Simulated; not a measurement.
# H_O (+2) in a 80-atom cell of Al2O3 (R-3c), part 2 of 2

Aim: the structure, spin and electronic states of H_O in Al2O3 (R-3c) with charge +2. The model is a cell of 80 host atoms with 1 O taken out and 1 H put in.

Plane-wave PAW DFT, PBEsol; relaxation and single points of a defect supercell at fixed charge in a uniform background.

So far: The starting structure; Geometry, PBEsol.

## Step 2: Geometry, PBEsol (continued)

Level of this step: plane-wave PAW DFT, PBEsol; relaxation of all atoms of a defect supercell at fixed charge in a uniform background.

Relaxation path:

| step | energy less that of the first step (eV) | largest force component (eV/Å) |
| --- | --- | --- |
| 1 | 0.0000 | 2.9074 |
| 2 | -1.7901 | 1.3873 |
| 3 | -2.6148 | 0.1921 |
| 4 | -2.6344 | 0.0628 |
| 5 | -2.6334 | 0.1030 |
| 6 | -2.6370 | 0.0175 |

Relaxation step 5 was tried and not accepted.

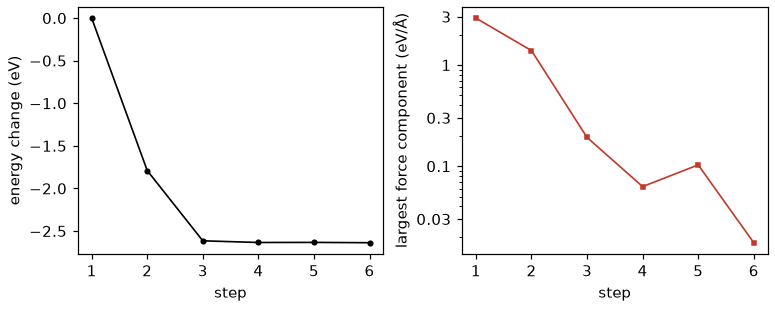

Energy and largest force along the relaxation.

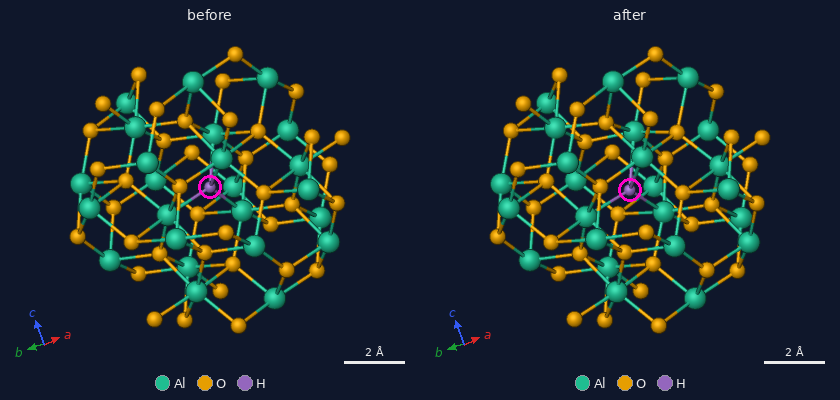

Before and after: the atoms that start within 5 Å of the centre. H49, which moves most, is ringed if it is among them.

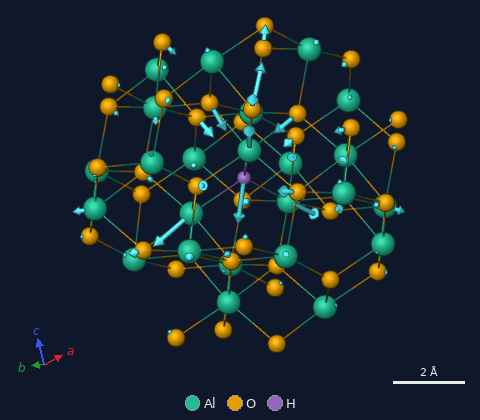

Displacements in the relaxation from the typed sites near the centre, exaggerated, the mean shift taken out; the longest in the cell stands for 0.10 Å.

The atoms that moved most (Å, from the sites as typed, ahead of the random displacement, the mean shift of all atoms taken out):

| atom | dx | dy | dz | length |
| --- | --- | --- | --- | --- |
| H49 | -0.052 | 0.090 | 0.000 | 0.104 |
| Al53 | 0.031 | -0.072 | -0.065 | 0.102 |
| Al2 | -0.081 | 0.012 | -0.059 | 0.101 |
| Al54 | 0.047 | -0.062 | 0.064 | 0.101 |
| Al41 | 0.030 | 0.075 | 0.060 | 0.100 |
| O16 | 0.008 | 0.061 | -0.008 | 0.062 |
| O80 | -0.056 | 0.023 | 0.008 | 0.061 |
| O45 | -0.039 | -0.001 | 0.035 | 0.052 |

The largest force component ends at 0.0175 eV/Å, within the tolerance of 0.02 eV/Å. The energy fell by 2.64 eV, counted from the randomly displaced start.

Neighbours of H49 at the end:

| atom | distance (Å) |
| --- | --- |
| Al41 | 1.910 |
| Al2 | 1.912 |
| Al54 | 2.152 |
| Al53 | 2.154 |
| O16 | 2.559 |
| O80 | 2.560 |
| O58 | 2.616 |
| O18 | 2.616 |
| O65 | 2.653 |
| O47 | 2.654 |

## Step 3: Single point on the relaxed structure

Defect states can disperse in a cell of this size, so the energy is taken again at a 2×2×2 shifted mesh, on the relaxed structure. This run also reports how far each state near the gap is spread, and the spin density at the nuclei.

The sampling is now a 2×2×2 shifted mesh.

The input, qp2_M1.point/input.yaml:

```yaml
crystal:
  checkpoint: "../qp2_M1.relax.run"
  host: checkpoint
total_charge: 2
basis:
  ecutwfc: 420
  xc_grid: 2
hamiltonian:
  xc: pbesol
kpoints:
  mp_grid: { grid: [2, 2, 2], shift: [0.5, 0.5, 0.5] }
magnetization:
  spin_polarized: true
  initial_magnetization: 1
  spin_locking: { lock_magnetization: hard }
scf:
  occupations: { method: fermi_dirac, width: 0.01 }
  max_iter: 60
output:
  forces: true
  eigenvalues: true
  charged_corrections:
    epsilon: [3.3, 3.3, 3.26]
    static_epsilon: [9.72, 9.72, 11.81]
    defect_position: [0.625, 0.278073, 0.471927]
  eigenstates: { localisation: true }
  populations: true
  efg: {}
  band_densities: [{ bands: [v1, v1] }, { bands: [c1, c1] }]
  write_density: true
  write_potential: true
  volumetric_format: npy
checkpoint:
  read: "../qp2_M1.relax.run"
  write: "../qp2_M1.point.run"
  compress: false
  write_wavefunctions: false
  write_every: 100000
```

Launch:

```bash
$ dft run input.yaml --threads 8 --pin off --max-ram 22609MiB --backend cpu --events-out ev --progress --plain --runs-dir out
```

Numbers of over 12 decimals in the logs are rounded to 6 here.

What it wrote:

```text
[...]
crystal.checkpoint: the structure is that of <dir>, a `relax` run, at its step 6: its result, under pbesol at a charge of 2 e; 80 atoms read, 0 with a starting moment; crystal.structure_sha256 for this input is
[...]
Crystal: 80 atoms, lattice volume = 684.980 Å³
Basis set: ecut = 420 eV, 13367 PW (Γ), exchange–correlation on 144×144×144 points (8 copies of the dense FFT grid, shifted against one another)
Bands: 269, of which v1, the nominal top of the filled ones, is band 189 counted from 1 (188 counted from 0)
Symmetry: 1 space group operations
[...]
k-points: 4 of 8 (time reversal used)
[...]
Stability of the state it starts from, as read at its close in the collinear treatment: not read negative (Ritz values of 1 − χ₀K, real part plus size of imaginary part, from 1.0 to 1.1, by its mixing steps under no symmetry); [...]
Starting moments: Σ|m| = 1 μB on 80 of 80 sites; this step starts from the density that it was given
[...]
iter 1 solved again at ethr=6.16e-6 eV; its pass at ethr=3.10e-3 eV (dr2=2.32e-2 eV) is discarded
SCF iter   1: F=—  HF=-43300.701124 eV  |F-HF|=—  |Δ(HF+E_count)|=         —  Δρ=2.46e-3 (↑2.47e-4 ↓2.46e-3)  dr2=2.36e-2  dr2_m=9.70e-3  M=1.000 μB ∫|m|=1.076 μB  β_m=0.30  ethr=6.16e-6  ⟨swp⟩=12.9  Hψ=16295  notcnv=0  defer=2
[...]
spin=Collinear: Kerker preconditioning applied to the charge; magnetization (m = ρ↑ − ρ↓) channel mixes plain (no charge-response kernel on spin).
SCF iter   2: F=—  HF=-43300.700205 eV  |F-HF|=—  |Δ(HF+E_count)|=   9.19e-4  Δρ=1.71e-3 (↑2.32e-4 ↓1.71e-3)  dr2=1.12e-2  dr2_m=4.98e-3  M=1.000 μB ∫|m|=1.074 μB  β_m=0.61  ethr=6.16e-6  ⟨swp⟩=1.4  Hψ=2303  notcnv=0  defer=6
[...]
SCF iter  12: F=-43300.699818 eV  HF=-43300.699818 eV  |F-HF|=2.15e-9  |Δ(HF+E_count)|=   1.12e-9  Δρ=2.79e-7 (↑2.21e-7 ↓2.79e-7)  dr2=3.14e-9  dr2_m=1.41e-10  M=1.000 μB ∫|m|=1.070 μB  ethr=2.60e-12  ⟨swp⟩=6.0  Hψ=8361  notcnv=0
SCF 1 converged in 12 iterations: F = -43300.699818 eV  dr2 = 3.14e-9
[...]
SCF converged after 12 iterations
[...]
Magnetization: 1.0000 μB (189.0000 up, 188.0000 down)
Absolute magnetization: 1.0708 μB (∫|ρ↑−ρ↓|, with the PAW one-centre terms)
[...]
Per-site moments (μB) at R_I (Å): [(-0.000127369, 0.761830), (-5.6751901750439686e-5, 0.759834), (-0.000146886, 0.766431), [... 77 left out ...]
Free energy (F): -43300.699818 eV
[...]
Internal energy: -43300.693850 eV  (E = F + TS)
E sigma→0 (E₀):  -43300.696834 eV
Entropy (-TS):   -0.005968 eV (-0.075 meV/atom)
Fermi energy:    7.327493 (↑ 10.539555, ↓ 7.323701) eV
[...]
--- Forces (eV/Å), atoms counted from 1 ---
  atom   1  Al     0.05677287     0.02260206    -0.00090479
  atom   2  Al     0.01346288     0.01598442    -0.05662416
  [... 13 atoms left out ...]
  atom  16  O     -0.03439609    -0.00464500    -0.00753971
  [... 1 atom left out ...]
  atom  18  O      0.00463343    -0.00523167     0.01290407
  [... 22 atoms left out ...]
  atom  41  Al    -0.02787657     0.01164902     0.03753093
  [... 7 atoms left out ...]
  atom  49  H      0.00091119     0.00105136     0.00136011
  [... 3 atoms left out ...]
  atom  53  Al     0.00692046     0.00121087    -0.01626845
  atom  54  Al    -0.02487781    -0.04254547     0.01945435
  [... 2 atoms left out ...]
  atom  57  O      0.00887123    -0.03515320    -0.01934418
  atom  58  O      0.03459406    -0.00978604    -0.01740410
  [... 21 atoms left out ...]
  atom  80  O      0.03165322     0.03809544     0.00886175
  max |Σ_I F_I| component: 2.45e-6 eV/Å
--- PAW observables at the nuclei: V_zz in 10²¹ V/m², potentials from the cell's mean, atoms counted from 1 ---
  [... 2 lines on atoms farther from the defect left out ...]
  atom   2  Al V_zz =    +2.202171   η = 0.2697   by run symmetry: allowed
            electrostatic potential = -1231.159766 V   contact ρ = 10037.308083 e/Å³   contact ρ_s (e/Å³): all electrons -0.017421, valence -0.017393
  [... 26 lines on atoms farther from the defect left out ...]
  atom  16  O  V_zz =    -3.984204   η = 0.3270   by run symmetry: allowed
[...]
atom  18  O  V_zz =    -4.326807   η = 0.5892   by run symmetry: allowed
[...]
atom  41  Al V_zz =    +2.176444   η = 0.2605   by run symmetry: allowed
[...]
atom  49  H  V_zz =    +0.451855   η = 0.9560   by run symmetry: allowed
[...]
atom  53  Al V_zz =    +1.788032   η = 0.2491   by run symmetry: allowed
[...]
atom  54  Al V_zz =    +1.783605   η = 0.2208   by run symmetry: allowed
[...]
atom  57  O  V_zz =    -3.442610   η = 0.5317   by run symmetry: allowed
[...]
atom  58  O  V_zz =    -4.347532   η = 0.5945   by run symmetry: allowed
[...]
atom  80  O  V_zz =    -3.974081   η = 0.3271   by run symmetry: allowed
[...]
F Makov-Payne    = n/a  (the rows are of the electrons' constant alone; dft place-levels tells what screens the charge)
[...]
--- Band table (eV; the first three rows and the last of 8) ---
[...]
[... further k-points left out ...]
--- Löwdin populations: 80 sites ---
  site symbol       q [e]    m [muB]
     0     Al      1.7157    -0.0025
     1     Al      1.7672    -0.0014
  [... 13 atoms left out ...]
    15      O      6.7591     0.0093
  [... 1 atom left out ...]
    17      O      6.7531     0.0189
  [... 22 atoms left out ...]
    40     Al      1.7679    -0.0014
  [... 7 atoms left out ...]
    48      H      1.2126     0.0045
  [... 3 atoms left out ...]
    52     Al      1.7289    -0.0016
    53     Al      1.7291    -0.0016
  [... 2 atoms left out ...]
    56      O      6.7631     0.0179
    57      O      6.7535     0.0182
  [... 21 atoms left out ...]
    79      O      6.7591     0.0092
  spilling = 0.007939 (of n_electrons = 377.000000)
--- Band densities, each state counted as filled ---
  window                                       electrons  max residual (eV)  cut levels
  bands: [v1, v1]                    1.000000 + 1.000000             1.9e-6           0
  bands: [c1, c1]                    1.000000 + 1.000000             8.0e-5           0
```

It took 1.7 min on 8 threads of Arm Neoverse V2, shared host; peak memory 6.4 GiB.

Reading the cycles: dr2 is the Hartree energy of the density residual (eV), the measure of convergence; HF is the Harris–Foulkes estimate of the energy, which meets the free energy F at convergence.

Under PBEsol at a 2×2×2 shifted mesh the largest force component on this structure is 0.08 eV/Å.

From eigenstates.tsv, first k-point; energies on the run's zero. The participation number counts the atoms that a state is spread over, of 80; bands count from 0.

| spin | band | energy (eV) | occupation | participation | largest share on | share |
| --- | --- | --- | --- | --- | --- | --- |
| down | 181 | 7.145 | 1.00 | 41.7 | O70 | 0.05 |
| down | 182 | 7.153 | 1.00 | 46.1 | O19 | 0.04 |
| down | 183 | 7.167 | 1.00 | 31.9 | O27 | 0.07 |
| down | 184 | 7.194 | 1.00 | 42.6 | O5 | 0.05 |
| down | 185 | 7.200 | 1.00 | 41.4 | O19 | 0.05 |
| down | 186 | 7.230 | 1.00 | 36.2 | O38 | 0.05 |
| down | 187 | 7.346 | 0.10 | 43.7 | O66 | 0.04 |
| down | 188 | 7.380 | 0.00 | 45.0 | O70 | 0.04 |
| down | 189 | 13.758 | 0.00 | 40.6 | H49 | 0.10 |
| down | 190 | 14.114 | 0.00 | 16.5 | H49 | 0.18 |
| down | 191 | 14.532 | 0.00 | 9.8 | H49 | 0.25 |
| up | 183 | 7.127 | 1.00 | 32.2 | O27 | 0.07 |
| up | 184 | 7.155 | 1.00 | 42.7 | O5 | 0.05 |
| up | 185 | 7.159 | 1.00 | 40.3 | O19 | 0.05 |
| up | 186 | 7.194 | 1.00 | 37.9 | H49 | 0.06 |
| up | 187 | 7.303 | 1.00 | 44.7 | O66 | 0.04 |
| up | 188 | 7.331 | 1.00 | 46.6 | O70 | 0.03 |
| up | 189 | 13.747 | 0.00 | 41.3 | H49 | 0.10 |
| up | 190 | 14.104 | 0.00 | 16.3 | H49 | 0.18 |
| up | 191 | 14.525 | 0.00 | 9.8 | H49 | 0.25 |
| up | 192 | 14.991 | 0.00 | 21.0 | H49 | 0.17 |
| up | 193 | 15.568 | 0.00 | 48.7 | H49 | 0.09 |

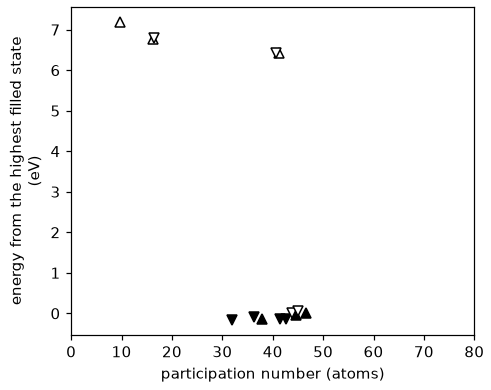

States next to the filling edge at the first k-point: energy against spread. Filled marks are occupied, open marks empty; triangles up and down are the spins.

Valence electrons by atom (Löwdin), nearest atoms first, with the excess over far atoms of the same element, which can also hold differences between inequivalent host sites (the log counts sites from 0):

| atom | distance from the centre (Å) | electrons | excess |
| --- | --- | --- | --- |
| H49 | 0.11 | 1.213 | - |
| Al2 | 1.96 | 1.767 | 0.049 |
| Al41 | 1.96 | 1.768 | 0.050 |
| Al54 | 2.07 | 1.729 | 0.011 |
| Al53 | 2.08 | 1.729 | 0.011 |
| O16 | 2.47 | 6.759 | 0.001 |
| O80 | 2.47 | 6.759 | 0.001 |
| O58 | 2.59 | 6.753 | -0.005 |

The atoms' spheres hold 0.89 of the 1 μB, none over 0.03 μB.

Isotropic hyperfine couplings from the contact spin densities (Fermi contact term with core polarisation, no dipolar part), the largest:

| atom | isotope | distance from the centre (Å) | contact spin density (e/Å³) | A (MHz) |
| --- | --- | --- | --- | --- |
| H49 | 1H | 0.11 | 0.0131 | 8.7 |
| Al31 | 27Al | 5.40 | -0.0299 | -5.2 |
| Al22 | 27Al | 5.39 | -0.0299 | -5.2 |
| Al72 | 27Al | 5.39 | -0.0299 | -5.2 |
| Al51 | 27Al | 5.38 | -0.0298 | -5.2 |
| Al43 | 27Al | 5.09 | -0.0291 | -5.0 |
| Al12 | 27Al | 4.68 | -0.0290 | -5.0 |
| Al24 | 27Al | 5.27 | -0.0287 | -5.0 |
| Al61 | 27Al | 4.69 | -0.0285 | -4.9 |
| Al23 | 27Al | 5.26 | -0.0285 | -4.9 |

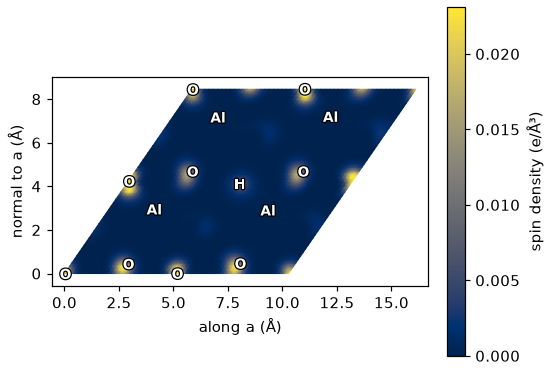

Spin density in the ac plane at fractional y = 0.278, through the centre, with atoms of Al and O and H within 0.45 Å of it.

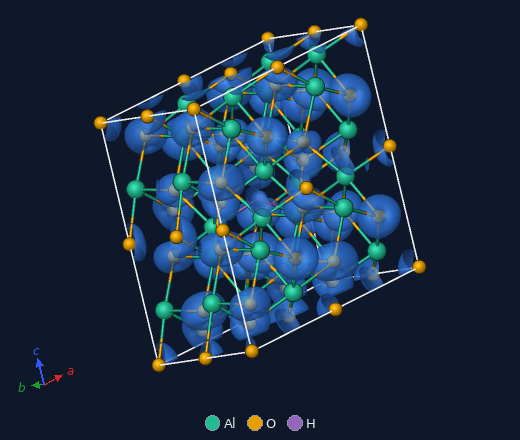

Surface of spin density = 0.0047 e/Å³, which holds about 70 % of the integral of its size. Bonds to atoms that aren't drawn are left out.

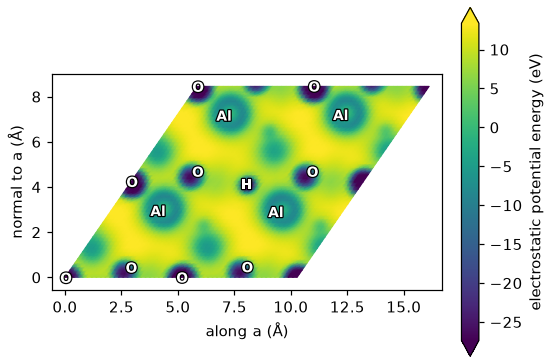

Electrostatic potential energy in the ac plane at fractional y = 0.278, through the centre, with atoms of Al and O and H within 0.45 Å of it. With pseudopotentials it is smooth inside the atoms' cores, unlike the true potential.

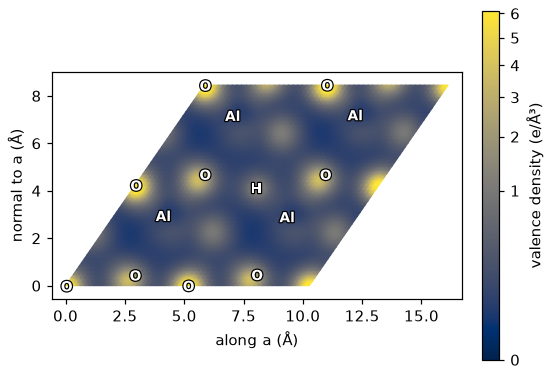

Valence density in the ac plane at fractional y = 0.278, through the centre, with atoms of Al and O and H within 0.45 Å of it. It is the smooth field of the valence electrons, not physical close to the nuclei. The colour scale is stretched toward low values.

From the caveats of place-levels on the PBEsol run of this state at a 2×2×2 shifted mesh, each cut to its opening words:

- charge +2 (1 μB): it parts from the run at its places by a charge that spreads by about 2.6 Å along one vector (1.4 Å or more is wide), by its potential at epsilon [3.3, 3.3, [...]
- charge +2 (1 μB): a band-filling correction moves a carrier to the host's band edge, which changes its energy by -0.514 eV
- charge +2 (1 μB): its moments are held at its close (magnetization.spin_locking), by a field of 0.004 eV a Bohr magneton, and its energy and levels are of the state that this [...]

## Step 4: Outcome

* charge: +2
* total moment: 1.00 μB, locked in the input
* energy gained in the first finished relaxation of this state as set up: 2.64 eV, from the randomly displaced start
* largest displacement from the ideal sites: 0.10 Å
* neighbours of H49: Al 1.91, Al 1.91, Al 2.15, Al 2.15, O 2.56, O 2.56, O 2.62, O 2.62 Å
* move of H49 off its site: 0.10 Å
* states at the filling edge: filled in part

In words: At charge +2 the cell relaxes by 2.64 eV from its start (a figure that depends in part on that start) in its first finished relaxation; after the last one (PBEsol) atoms stand up to 0.10 Å from the ideal sites. place-levels (PBEsol) holds charge +2 at 1 μB, and puts (+2/+1) at 0.00 eV (with band filling) above the valence top, with a gap of 6.03 eV. The energy fell by 2.637 eV from the randomly displaced start; against the sites as typed, H49 ends farthest off, by 0.10 Å, once the mean shift is taken out. Against a neutral run at the same places, place-levels reads the difference in charge as wide (2.64 Å where it is widest against the cell, wide from 1.36 Å); the carrier so read can be that of either run. Under PBEsol at a 2×2×2 shifted mesh, some levels at the filling edge are filled in part, under a smearing of 0.01 eV. Under PBEsol at a 2×2×2 shifted mesh, the place-levels run that reads this state adds a band-filling term of -0.51 eV, which it does where it finds carriers beyond a band edge of the host. Under PBEsol the spin or a carrier reads as spread out; as far as it is, those hyperfine couplings shrink as the cell grows and aren't those of a centre alone. Keep in mind: PBEsol makes the gap too small and tends to spread out bound carriers.

[Logs are printed without paths, hosts, clocks, repeated set-up lines and the standing remarks that a program may print on its own settings, such as how far it seeks lower states.]

[Hosts, paths, dates, database ids (printed as entryN), source tags and the programs' standing remarks are cut or masked in the printed files.]

[A defect's name tells the site on which it was built; relaxed atoms can leave that site.]

[For some hosts the program warned that the k-mesh of the response run may be too coarse for force constants and the static dielectric constant; such warnings are not shown here.]
